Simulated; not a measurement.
# A bilayer of two SnO sheets, the upper one turned by 180 degrees about the normal: two sheets slid over each other

A grid of calculations on a bilayer of two SnO sheets, the upper one turned by 180 degrees about the normal (8 atoms in the cell), to see where the energy is lowest and how it rises around there.

Computed with an electronic-structure code (DFT PBE+D3(BJ), scalar-relativistic, plane waves, PAW, unless a step's input says otherwise).

3 further runs of the same task are left out: 3 set aside as unsound or not needed.

### 1 The structure to begin with

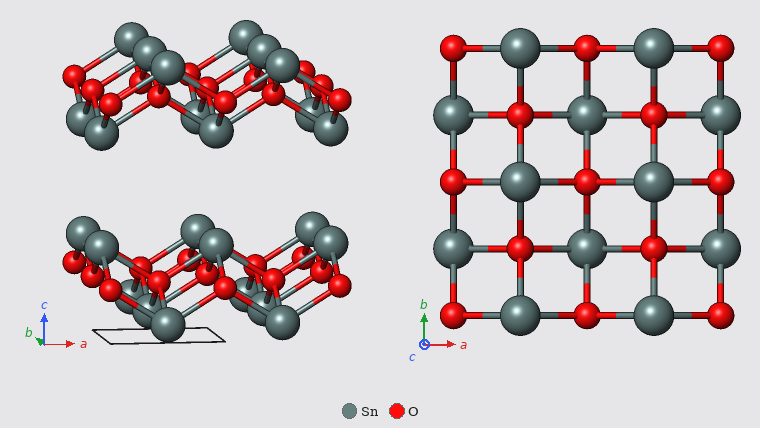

The starting structure, seen from the side (left, normal up) and from above (right) (tin teal, oxygen red; 2×2 surface cells, with atoms on the cell's edges repeated; the outline under the slab is one cell, and the vacuum is left out).

As a file:

```
Sn O
1.0
     3.82017    0.00000    0.00000
     0.00000    3.82017    0.00000
     0.00000    0.00000   22.22607
Sn O
4 4
Direct
  0.50000 0.00000 0.20246
  0.00000 0.50000 0.30878
  0.00000 0.50000 0.47975
  0.50000 0.00000 0.58607
  0.00000 0.00000 0.25562
  0.50000 0.50000 0.25562
  0.50000 0.50000 0.53291
  0.00000 0.00000 0.53291
```

This is the geometry at the first point of the grid.

### 2 The lower layer alone in the bilayer's cell

A dipole layer in the vacuum cancels the field that periodic copies would set up if the slab's two faces differ.

Contents of input.yaml:

```yaml
crystal:
  lattice:
    - [3.8201708766, 0.0, 0.0]
    - [0.0, 3.8201708766, 0.0]
    - [0.0, 0.0, 22.2260720666]
  atoms:
    - { symbol: Sn, position: [0.5, 0.0, 0.2024649244] }
    - { symbol: O, position: [0.0, 0.0, 0.2556240257] }
    - { symbol: O, position: [0.5, 0.5, 0.2556240257] }
    - { symbol: Sn, position: [0.0, 0.5, 0.308783127] }
basis:
  ecutwfc: 420
kpoints:
  mp_grid: { grid: [7, 7, 1] }
hamiltonian:
  xc: pbe
  pseudopotentials: { kind: paw, paw: { folder: soft_1 } }
  dispersion: d3bj
scf:
  occupations: { method: gaussian, width: 0.05 }
output:
  forces: true
  eigenvalues: true
efield:
  axis: 3
  dipole_correction: true
  ramp_width: 0.04
```

Run with:

```sh
> dft run input.yaml --threads 1 --pin off --max-ram 3072MiB --backend cpu --events-out ev --progress --plain --runs-dir out
```

Standard output:

```text
Warning: RAYON_NUM_THREADS=1 ignored (pool sized by the plan → 1); use --threads N
Engine: dft, aarch64-unknown-linux-gnu
Pseudopotentials: kind: paw
Pseudopotential: Sn, paw, valence charge 14, recommended cutoff 420 eV (normal), <dir>
Pseudopotential: O, paw, valence charge 6, recommended cutoff 420 eV (normal), <dir>
Functional definition: PBE
  parameter kappa = 0.804
  parameter beta = 0.06672455060314922
  exchange = pbe_x(kappa = kappa, mu = beta*pi^2/3)
  correlation = pbe_c(beta = beta)
Crystal: 4 atoms, lattice volume = 324.361 Å³
Basis set: ecut = 420 eV, 6355 PW (Γ), exchange–correlation on 54×54×300 points (8 copies of the dense FFT grid, shifted against one another)
Bands: 24, of which v1, the nominal top of the filled ones, is band 20 counted from 1 (19 counted from 0)
Symmetry: 8 space group operations
k-points: 10 of 49
Non-local potential: Sn, projectors of the file, l = 0: 2, l = 1: 2, l = 2: 2, l = 3: 1
Non-local potential: O, projectors of the file, l = 0: 2, l = 1: 2, l = 2: 1
PAW form: soft (Blöchl's): semilocal exchange-correlation on the pseudo side does not see the compensation charge
PAW one-centre angular grid: Sn, 590 points (default); XC on 64 Gauss nodes
PAW one-centre angular grid: O, 110 points (default); XC on 64 Gauss nodes
Initial density: superposition of atomic densities (neutral atoms: chi_scale 0, normalization atom)
Initial wavefunctions: pseudopotential atomic-orbital guess
Functional: x = pbe(κ = 0.804, μ = 0.2195149727645171), c = pbe(β = 0.06672455060314922)
SCF iter   1: F=—  HF=-13188.066803 eV  |F-HF|=—  |Δ(HF+E_count)|=         —  Δρ=6.56e-2  dr2=1.66e1  ethr=3.10e-3  p=-0.000 e·Å  D=-9.04e-8 V/Å  ΔV_dip=0.00 eV  dr2_dipole=8.21e-10  V_vac-E_F(+/−)=5.59/5.59 eV  ⟨swp⟩=7.4  Hψ=1200  notcnv=0
efield: sawtooth ramp at fractional position 0.7356 (placed from the atoms, in the widest stretch of the axis that holds none; the zero of the levels goes with the place), width 0.0400; the density the first Hamiltonian is built on has a dipole p = -0.000 e·Å; the dipole correction subtracts the counter field D = -9.04e-8 V/Å, which shifts the + side's vacuum level by +0.00 eV against the − side's; the planar-averaged density in the ramp window peaks in size at 1.3e-6 e/Å³
preconditioner: auto → Resta (q_TF=auto, 1.925 Å⁻¹)  ε∞=1.5  [insulator: Δε(μ)=3.856 eV  Ē_g=18.173 eV  σ=0.050 eV  W_gap=1.00  n_scr=40 (ndim 8)  ℏωp=13.0 eV  f_vac=0.701  D(μ)=0.00/eV (n_scr^D=0)  ε∞_Penn≈1.5  vacuum switching on, ρ_ref=2.4e-2 e/Å³]
SCF iter   2: F=—  HF=-13185.885118 eV  |F-HF|=—  |Δ(HF+E_count)|=    2.18e0  Δρ=5.88e-2  dr2=1.00e1  ethr=3.10e-3  p=-0.000 e·Å  D=-6.94e-6 V/Å  ΔV_dip=0.00 eV  dr2_dipole=3.07e-9  V_vac-E_F(+/−)=2.65/2.65 eV  ⟨swp⟩=5.1  Hψ=774  notcnv=0
SCF iter   3: F=—  HF=-13184.040376 eV  |F-HF|=—  |Δ(HF+E_count)|=    1.84e0  Δρ=1.02e-2  dr2=3.65e-1  ethr=3.10e-3  p=0.000 e·Å  D=1.42e-6 V/Å  ΔV_dip=-0.00 eV  dr2_dipole=2.65e-11  V_vac-E_F(+/−)=4.19/4.19 eV  ⟨swp⟩=4.5  Hψ=682  notcnv=0
SCF iter   4: F=—  HF=-13184.006012 eV  |F-HF|=—  |Δ(HF+E_count)|=   3.44e-2  Δρ=4.44e-3  dr2=1.13e-1  ethr=9.12e-4  p=-0.000 e·Å  D=-4.63e-6 V/Å  ΔV_dip=0.00 eV  dr2_dipole=6.94e-10  V_vac-E_F(+/−)=3.61/3.61 eV  ⟨swp⟩=2.6  Hψ=413  notcnv=0
SCF iter   5: F=—  HF=-13183.986883 eV  |F-HF|=—  |Δ(HF+E_count)|=   1.91e-2  Δρ=1.73e-3  dr2=1.77e-2  ethr=2.84e-4  p=0.000 e·Å  D=3.63e-6 V/Å  ΔV_dip=-0.00 eV  dr2_dipole=1.73e-10  V_vac-E_F(+/−)=3.77/3.77 eV  ⟨swp⟩=2.8  Hψ=327  notcnv=0
SCF iter   6: F=—  HF=-13183.983933 eV  |F-HF|=—  |Δ(HF+E_count)|=   2.95e-3  Δρ=6.62e-4  dr2=2.26e-3  ethr=4.44e-5  p=-0.000 e·Å  D=-1.78e-5 V/Å  ΔV_dip=0.00 eV  dr2_dipole=6.51e-9  V_vac-E_F(+/−)=3.89/3.89 eV  ⟨swp⟩=2.5  Hψ=381  notcnv=0
SCF iter   7: F=—  HF=-13183.983531 eV  |F-HF|=—  |Δ(HF+E_count)|=   4.02e-4  Δρ=2.81e-4  dr2=4.48e-4  ethr=5.65e-6  p=0.000 e·Å  D=1.28e-5 V/Å  ΔV_dip=-0.00 eV  dr2_dipole=3.29e-9  V_vac-E_F(+/−)=3.88/3.88 eV  ⟨swp⟩=2.5  Hψ=383  notcnv=0
SCF iter   8: F=—  HF=-13183.983437 eV  |F-HF|=—  |Δ(HF+E_count)|=   9.38e-5  Δρ=5.02e-5  dr2=1.43e-5  ethr=1.12e-6  p=-0.000 e·Å  D=-2.46e-5 V/Å  ΔV_dip=0.00 eV  dr2_dipole=1.30e-8  V_vac-E_F(+/−)=3.87/3.87 eV  ⟨swp⟩=2.0  Hψ=298  notcnv=0
SCF iter   9: F=—  HF=-13183.983347 eV  |F-HF|=—  |Δ(HF+E_count)|=   9.01e-5  Δρ=5.17e-6  dr2=3.99e-7  ethr=3.58e-8  p=0.000 e·Å  D=6.66e-5 V/Å  ΔV_dip=-0.00 eV  dr2_dipole=9.40e-8  V_vac-E_F(+/−)=3.87/3.87 eV  ⟨swp⟩=2.5  Hψ=383  notcnv=0
SCF iter  10: F=-13183.983347 eV  HF=-13183.983347 eV  |F-HF|=1.67e-8  |Δ(HF+E_count)|=   6.44e-8  Δρ=2.33e-6  dr2=2.46e-8  ethr=2.50e-10  p=-0.000 e·Å  D=-4.63e-6 V/Å  ΔV_dip=0.00 eV  dr2_dipole=4.39e-10  V_vac-E_F(+/−)=3.87/3.87 eV  ⟨swp⟩=9.4  Hψ=1422  notcnv=0
SCF 1 converged in 10 iterations: F = -13183.983347 eV  dr2 = 2.46e-8
SCF converged after 10 iterations
Free energy (F): -13183.983347 eV
Harris-Foulkes:  -13183.983347 eV  (|F-HF|=1.67e-8)
Internal energy: -13183.983347 eV  (E = F + TS)
E sigma→0 (E₀):  -13183.983347 eV
Fermi energy:    -0.791163 eV
Dipole field:    D = 0.000017 V/Å  (p = 0.000031 e·Å, saw-weighted, corrected)
Work function:   Φ+ = 3.8718 eV   Φ− = 3.8722 eV
Levels:          The Fermi level and band energies are counted from a zero that moves with the ramp; work functions are not
--- Per-component energies (eV) ---
  E_band       = -618.304633
  E_kinetic    = 670.834920
  E_local      = -28208.856136  (includes V_loc(G=0)·N_el)
  E_nonlocal   = 394.991331
  E_hartree    = 13798.974352
  E_xc         = -393.972922
  E_vxc        = -341.600365  (∫ρ·V_xc dr)
  E_paw        = -9063.102660  (= ΣΔE_a)
  E_vpaw       = -731.623253  (= ΣTr[D̂ρ^β])
  E_aug_tail   = 0.002094  (compensation charges beyond the density's cutoff)
  E_efield     = 0.000000  (sawtooth field / dipole correction)
  E_vefield    = 0.000000  (∫n·V_field dr)
  E_ewald      = 9617.694680
  E_disp       = -0.549007  (pairwise vdW)
  E_smearing   = -0.000000  (= −TS)
  E_closure    = -0.000000  (closes the sum)
  Σ components = -13183.983347   (vs F -13183.983347, Δ=0.00e0)
--- Forces (eV/Å), atoms counted from 1 ---
  atom   1  Sn    -0.00000000     0.00000000     0.00025656
  atom   2  O     -0.00000000     0.00000000    -0.00005070
  atom   3  O      0.00000000     0.00000000    -0.00005070
  atom   4  Sn     0.00000000     0.00000000    -0.00016575
  max |Σ_I F_I| component: 1.06e-5 eV/Å
--- Band table (eV; the first three rows and the last of 10) ---
  k-point 0: bands = ["-22.8956", "-22.5363", "-22.4926", "-22.4926", "-22.4832", "-22.4509", "-22.4461", "-22.4172", "-22.4110", "-22.4110", "-20.9611", "-18.4620", "-9.2092", "-6.9602", "-6.9602", "-6.0282", "-4.3798", "-3.9738", "-3.9738", "-2.3701", "0.8051", "0.8950", "2.9415", "2.9495"]
  k-point 1: bands = ["-22.8863", "-22.5363", "-22.4953", "-22.4920", "-22.4874", "-22.4769", "-22.4481", "-22.4397", "-22.4115", "-22.4027", "-20.7990", "-18.5574", "-9.1594", "-6.9549", "-6.8334", "-6.2921", "-4.6005", "-4.1507", "-3.9306", "-2.3449", "1.2603", "1.2861", "2.5019", "3.1688"]
  k-point 2: bands = ["-22.8601", "-22.6281", "-22.5012", "-22.4965", "-22.4916", "-22.4888", "-22.4405", "-22.4228", "-22.4143", "-22.3988", "-20.3881", "-18.8444", "-8.9891", "-7.0591", "-6.7914", "-6.4692", "-5.0058", "-4.6250", "-3.7200", "-2.3444", "1.4762", "1.7417", "2.2554", "2.8885"]
  k-point 9: bands = ["-22.8304", "-22.8161", "-22.5028", "-22.5022", "-22.4703", "-22.4694", "-22.4071", "-22.4042", "-22.3910", "-22.3895", "-19.4116", "-19.2818", "-9.7162", "-9.5838", "-6.3212", "-6.0932", "-3.5875", "-3.3555", "-3.0903", "-2.8742", "0.7462", "1.0071", "2.7994", "2.9465"]
```

It took 18 s on 1 thread of Arm Neoverse N1, shared host; peak memory 0.41 GiB.

This gives gap on the mesh 3.07 eV; ionisation potential 5.41 eV; electron affinity 2.33 eV.

### 3 The grid

Atoms count from 1 in the order of the input.

The upper layer of a bilayer is slid over the lower one; relaxed at each slide: nothing; the origin of the map has Sn5 above Sn4; the distance between the facing planes is held at 3.80 Å.

- slide of the upper layer along the first cell vector, from Sn5 above Sn4: 8 values from 0.000 to 0.875, periodic
- slide of the upper layer along the second cell vector, from Sn5 above Sn4: 8 values from 0.000 to 0.875, periodic

Nothing else is relaxed. Points are written as (first, second).

The two vectors of the plane (Å): (3.820, 0.000, 0.000); (0.000, 3.820, 0.000).

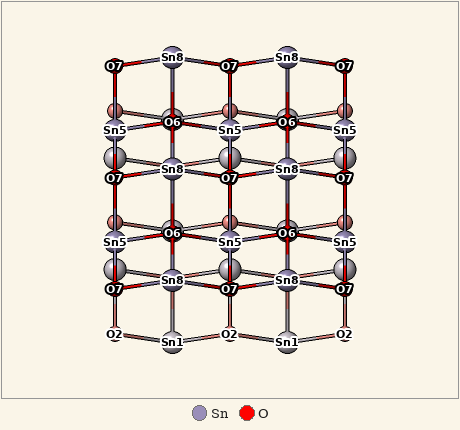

The geometry at (0/8, 0/8) of the map's two axes.

Below, 8 of the grid's runs; all are launched alike.

### 4 Point (0/8, 0/8) of the map's two axes

input.yaml, as its differences from that of step 2:

```diff
@@ -10,2 +10,6 @@
     - { symbol: Sn, position: [0.0, 0.5, 0.308783127] }
+    - { symbol: Sn, position: [0.0, 0.5, 0.4797535076] }
+    - { symbol: O, position: [0.5, 0.5, 0.5329126089] }
+    - { symbol: O, position: [0.0, 0.0, 0.5329126089] }
+    - { symbol: Sn, position: [0.5, 0.0, 0.5860717102] }
 basis:
```

Run with:

```sh
> dft run input.yaml --threads 1 --pin off --max-ram 3072MiB --backend cpu --events-out ev --progress --plain --runs-dir out
```

Standard output:

```text
Warning: RAYON_NUM_THREADS=1 ignored (pool sized by the plan → 1); use --threads N
[... 9 set-up lines as earlier in the session ...]
Crystal: 8 atoms, lattice volume = 324.361 Å³
Basis set: ecut = 420 eV, 6355 PW (Γ), exchange–correlation on 54×54×300 points (8 copies of the dense FFT grid, shifted against one another)
Bands: 48, of which v1, the nominal top of the filled ones, is band 40 counted from 1 (39 counted from 0)
[... 1 set-up line as earlier in the session ...]
k-points: 10 of 49
[... 8 set-up lines as earlier in the session ...]
SCF iter   1: F=—  HF=-26376.152083 eV  |F-HF|=—  |Δ(HF+E_count)|=         —  Δρ=9.27e-2  dr2=3.31e1  ethr=3.10e-3  p=0.000 e·Å  D=1.77e-7 V/Å  ΔV_dip=-0.00 eV  dr2_dipole=2.95e-9  V_vac-E_F(+/−)=5.71/5.71 eV  ⟨swp⟩=7.0  Hψ=1840  notcnv=0
efield: sawtooth ramp at fractional position 0.8743 (placed from the atoms, in the widest stretch of the axis that holds none; the zero of the levels goes with the place), width 0.0400; the density the first Hamiltonian is built on has a dipole p = 0.000 e·Å; the dipole correction subtracts the counter field D = 1.77e-7 V/Å, which shifts the + side's vacuum level by -0.00 eV against the − side's; the planar-averaged density in the ramp window peaks in size at 1.6e-6 e/Å³
preconditioner: auto → Resta (q_TF=auto, 2.161 Å⁻¹)  ε∞=2.0  [insulator: Δε(μ)=2.743 eV  Ē_g=18.172 eV  σ=0.050 eV  W_gap=1.00  n_scr=50 (ndim 8)  ℏωp=18.4 eV  f_vac=0.465  D(μ)=0.00/eV (n_scr^D=0)  ε∞_Penn≈2.0  vacuum switching on, ρ_ref=2.4e-2 e/Å³]
SCF iter   2: F=—  HF=-26369.975289 eV  |F-HF|=—  |Δ(HF+E_count)|=    6.18e0  Δρ=6.50e-2  dr2=1.01e1  ethr=3.10e-3  p=-0.000 e·Å  D=-9.34e-6 V/Å  ΔV_dip=0.00 eV  dr2_dipole=4.66e-9  V_vac-E_F(+/−)=3.15/3.15 eV  ⟨swp⟩=4.7  Hψ=1258  notcnv=0  defer=32
SCF iter   3: F=—  HF=-26368.074957 eV  |F-HF|=—  |Δ(HF+E_count)|=    1.90e0  Δρ=1.42e-2  dr2=6.25e-1  ethr=3.10e-3  p=-0.000 e·Å  D=-2.97e-6 V/Å  ΔV_dip=0.00 eV  dr2_dipole=1.35e-9  V_vac-E_F(+/−)=4.27/4.27 eV  ⟨swp⟩=3.0  Hψ=853  notcnv=0  defer=34
SCF iter   4: F=—  HF=-26368.018794 eV  |F-HF|=—  |Δ(HF+E_count)|=   5.62e-2  Δρ=5.76e-3  dr2=1.93e-1  ethr=7.81e-4  p=-0.000 e·Å  D=-4.78e-5 V/Å  ΔV_dip=0.00 eV  dr2_dipole=5.21e-8  V_vac-E_F(+/−)=3.59/3.59 eV  ⟨swp⟩=2.8  Hψ=756  notcnv=0  defer=32
SCF iter   5: F=—  HF=-26367.985591 eV  |F-HF|=—  |Δ(HF+E_count)|=   3.32e-2  Δρ=2.10e-3  dr2=2.38e-2  ethr=2.42e-4  p=0.000 e·Å  D=1.67e-5 V/Å  ΔV_dip=-0.00 eV  dr2_dipole=3.76e-9  V_vac-E_F(+/−)=3.93/3.93 eV  ⟨swp⟩=3.2  Hψ=646  notcnv=0  defer=32
SCF iter   6: F=—  HF=-26367.981172 eV  |F-HF|=—  |Δ(HF+E_count)|=   4.42e-3  Δρ=4.60e-4  dr2=1.41e-3  ethr=2.97e-5  p=-0.000 e·Å  D=-7.94e-6 V/Å  ΔV_dip=0.00 eV  dr2_dipole=5.96e-10  V_vac-E_F(+/−)=3.93/3.93 eV  ⟨swp⟩=2.4  Hψ=647  notcnv=0  defer=32
SCF iter   7: F=—  HF=-26367.981322 eV  |F-HF|=—  |Δ(HF+E_count)|=   1.50e-4  Δρ=3.86e-4  dr2=7.58e-4  ethr=1.77e-6  p=-0.000 e·Å  D=-8.02e-6 V/Å  ΔV_dip=0.00 eV  dr2_dipole=3.84e-9  V_vac-E_F(+/−)=3.99/3.99 eV  ⟨swp⟩=3.3  Hψ=946  notcnv=0  defer=32
SCF iter   8: F=—  HF=-26367.981160 eV  |F-HF|=—  |Δ(HF+E_count)|=   1.62e-4  Δρ=3.86e-5  dr2=6.44e-6  ethr=9.48e-7  p=0.000 e·Å  D=2.25e-5 V/Å  ΔV_dip=-0.00 eV  dr2_dipole=2.17e-8  V_vac-E_F(+/−)=3.97/3.97 eV  ⟨swp⟩=2.0  Hψ=596  notcnv=0  defer=32
SCF iter   9: F=—  HF=-26367.980950 eV  |F-HF|=—  |Δ(HF+E_count)|=   2.10e-4  Δρ=3.18e-5  dr2=3.84e-6  ethr=8.05e-9  p=-0.000 e·Å  D=-5.04e-5 V/Å  ΔV_dip=0.00 eV  dr2_dipole=1.08e-7  V_vac-E_F(+/−)=3.97/3.97 eV  ⟨swp⟩=3.4  Hψ=996  notcnv=0  defer=32
SCF iter  10: F=—  HF=-26367.980950 eV  |F-HF|=—  |Δ(HF+E_count)|=   5.73e-7  Δρ=7.13e-6  dr2=1.85e-7  ethr=4.80e-9  p=0.000 e·Å  D=6.62e-6 V/Å  ΔV_dip=-0.00 eV  dr2_dipole=8.45e-10  V_vac-E_F(+/−)=3.97/3.97 eV  ⟨swp⟩=2.0  Hψ=582  notcnv=0  defer=32
SCF iter  11: F=-26367.980950 eV  HF=-26367.980950 eV  |F-HF|=1.42e-9  |Δ(HF+E_count)|=   6.25e-9  Δρ=1.94e-6  dr2=1.05e-8  ethr=1.25e-10  p=-0.000 e·Å  D=-4.20e-6 V/Å  ΔV_dip=0.00 eV  dr2_dipole=4.34e-10  V_vac-E_F(+/−)=3.97/3.97 eV  ⟨swp⟩=14.8  Hψ=2560  notcnv=0
SCF 1 converged in 11 iterations: F = -26367.980950 eV  dr2 = 1.05e-8
SCF converged after 11 iterations
Free energy (F): -26367.980950 eV
Harris-Foulkes:  -26367.980950 eV  (|F-HF|=1.42e-9)
Internal energy: -26367.980950 eV  (E = F + TS)
E sigma→0 (E₀):  -26367.980950 eV
Fermi energy:    2.218414 eV
Dipole field:    D = 0.000018 V/Å  (p = 0.000032 e·Å, saw-weighted, corrected)
Work function:   Φ+ = 3.9723 eV   Φ− = 3.9727 eV
Levels:          The Fermi level and band energies are counted from a zero that moves with the ramp; work functions are not
--- Per-component energies (eV) ---
  E_band       = -988.730143
  E_kinetic    = 1342.770145
  E_local      = -43548.020438  (includes V_loc(G=0)·N_el)
  E_nonlocal   = 790.189314
  E_hartree    = 21286.658828
  E_xc         = -788.618308
  E_vxc        = -684.098036  (∫ρ·V_xc dr)
  E_paw        = -18125.974945  (= ΣΔE_a)
  E_vpaw       = -1462.898694  (= ΣTr[D̂ρ^β])
  E_aug_tail   = 0.004188  (compensation charges beyond the density's cutoff)
  E_efield     = 0.000000  (sawtooth field / dipole correction)
  E_vefield    = 0.000000  (∫n·V_field dr)
  E_ewald      = 12676.282507
  E_disp       = -1.272240  (pairwise vdW)
  E_smearing   = -0.000000  (= −TS)
  E_closure    = 0.000000  (closes the sum)
  Σ components = -26367.980950   (vs F -26367.980950, Δ=0.00e0)
--- Forces (eV/Å), atoms counted from 1 ---
  atom   1  Sn    -0.00000000     0.00000000     0.01420970
  atom   2  O      0.00000000     0.00000000    -0.01863242
  atom   3  O      0.00000000     0.00000000    -0.01863242
  atom   4  Sn    -0.00000000     0.00000000    -0.34535443
  atom   5  Sn     0.00000000     0.00000000     0.34538704
  atom   6  O      0.00000000     0.00000000     0.01858891
  atom   7  O      0.00000000     0.00000000     0.01858891
  atom   8  Sn     0.00000000     0.00000000    -0.01416558
  max |Σ_I F_I| component: 1.03e-5 eV/Å
--- Band table (eV; the first three rows and the last of 10) ---
  k-point 0: bands = ["-19.7907", "-19.7904", "-19.4317", "-19.4314", "-19.3930", "-19.3930", "-19.3900", "-19.3900", "-19.3783", "-19.3781", "-19.3535", "-19.3460", "-19.3458", "-19.3409", "-19.3188", "-19.3120", "-19.3109", "-19.3109", "-19.3083", "-19.3083", "-17.8538", "-17.8520", "-15.3537", "-15.3536", "-6.2433", "-6.0440", "-3.8556", "-3.8556", "-3.8495", "-3.8495", "-3.3142", "-2.6809", "-1.2796", "-1.2767", "-0.8656", "-0.8656", "-0.8622", "-0.8622", "0.3008", "1.1573", "3.6349", "3.9677", "3.9749", "5.2046", "5.9466", "6.1559", "6.1559", "6.4248"]
  k-point 1: bands = ["-19.7815", "-19.7811", "-19.4322", "-19.4315", "-19.3950", "-19.3932", "-19.3924", "-19.3893", "-19.3827", "-19.3824", "-19.3755", "-19.3735", "-19.3460", "-19.3440", "-19.3434", "-19.3345", "-19.3111", "-19.3088", "-19.3047", "-19.2977", "-17.6921", "-17.6903", "-15.4493", "-15.4491", "-6.1819", "-5.9991", "-3.8671", "-3.8404", "-3.7286", "-3.7227", "-3.4686", "-3.0233", "-1.5266", "-1.4845", "-1.0426", "-1.0392", "-0.9638", "-0.7325", "0.3651", "1.2005", "4.1272", "4.3589", "4.3905", "5.2429", "5.5763", "5.8504", "6.1949", "6.3323"]
  k-point 2: bands = ["-19.7559", "-19.7552", "-19.5261", "-19.5241", "-19.3997", "-19.3977", "-19.3921", "-19.3917", "-19.3906", "-19.3879", "-19.3861", "-19.3848", "-19.3380", "-19.3365", "-19.3301", "-19.3176", "-19.3134", "-19.3114", "-19.3001", "-19.2934", "-17.2818", "-17.2799", "-15.7369", "-15.7364", "-5.9863", "-5.8393", "-4.0961", "-3.8836", "-3.7098", "-3.6664", "-3.3638", "-3.3584", "-1.9257", "-1.8947", "-1.5174", "-1.5136", "-1.0066", "-0.4082", "0.4271", "1.2102", "3.9683", "4.7137", "4.7223", "5.2274", "5.2451", "5.8052", "6.1233", "6.7882"]
  k-point 9: bands = ["-19.7287", "-19.7265", "-19.7147", "-19.7123", "-19.3986", "-19.3979", "-19.3978", "-19.3972", "-19.3658", "-19.3654", "-19.3646", "-19.3643", "-19.3079", "-19.3047", "-19.3044", "-19.3037", "-19.3016", "-19.2858", "-19.2854", "-19.2838", "-16.3059", "-16.3043", "-16.1759", "-16.1745", "-6.6338", "-6.5981", "-6.4957", "-6.4625", "-3.2586", "-3.2043", "-3.0145", "-2.9838", "-0.6977", "-0.4799", "-0.4754", "-0.2445", "-0.2444", "0.1062", "0.1343", "0.7413", "3.4085", "3.6590", "4.0683", "4.3296", "5.4797", "5.6348", "6.4423", "6.5673"]
```

Wall time 36 s (1 thread of Arm Neoverse N1, shared host); peak memory 0.46 GiB.

This gives gap on the mesh 2.00 eV; ionisation potential 4.97 eV; electron affinity 2.97 eV.

[end of part 1 of 3]
